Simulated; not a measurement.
# Infrared spectrum of TiO₂ from first principles

Anatase (TiO₂) in the tetragonal space group I4₁/amd, with a = 3.740 Å and c = 9.458 Å. Zone-centre modes computed with LDA by linear response (a plane-wave cutoff of 420 eV and 12 × 12 × 12 k-points), at the computed lattice constants. Each line is drawn with a width of 12 cm⁻¹, chosen for the plot; the lines are those of transverse modes, and the longitudinal ones of polar modes lie higher.

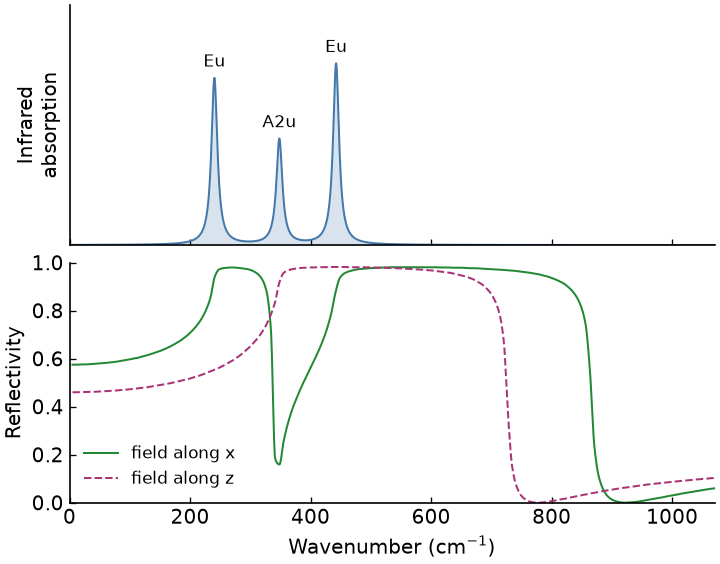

The primitive cell has six atoms, so there are 15 optical modes at the zone centre; they fall on ten frequencies. The strongest infrared line is the Eu one at 442.4 cm⁻¹. With the field along x more than 80 % of the light is reflected from about 225 to 330 cm⁻¹ and from about 435 to 850 cm⁻¹: reststrahlen bands. The reflectivity treats each mode as an oscillator whose damping is assumed to be 2 % of its frequency.

The run (DFPT phonons, LDA, TiO2, 6 atoms, k-mesh 12×12×12, cutoff 420 eV) took 3.4 min on 8 threads of Intel Xeon 6975P-C (Granite Rapids), shared host.
